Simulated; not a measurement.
# K vacancy in KAsF₆: how the atoms around it move

A K vacancy in KAsF₆, a crystal with space group R3̄: neutral, in a supercell of 63 atoms whose total spin moment was set to 1 μB. The atoms were relaxed with PBEsol.

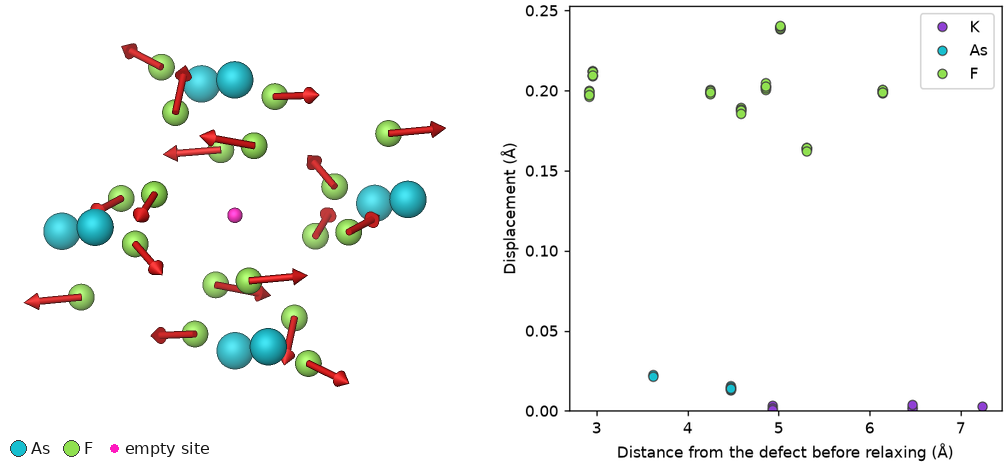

Left: the surroundings of the defect before relaxing, with arrows 7 times as long as the displacements. Right: how far each atom moves.

The nearest neighbours of the empty site are twelve F. Their distance from it grows from 2.93 to 2.99 Å on average. Most of their motion is sideways. The largest displacement is 0.24 Å; beyond 4.9 Å, half the shortest distance between a defect and its periodic image, no atom moves by more than 0.25 Å.

The run (relaxation of atoms, PBEsol, spin-polarised, K7As8F48, 63 atoms, k-mesh 1×1×1, cutoff 420 eV) took 6.2 min on 4 threads of Arm Neoverse V2, shared host.
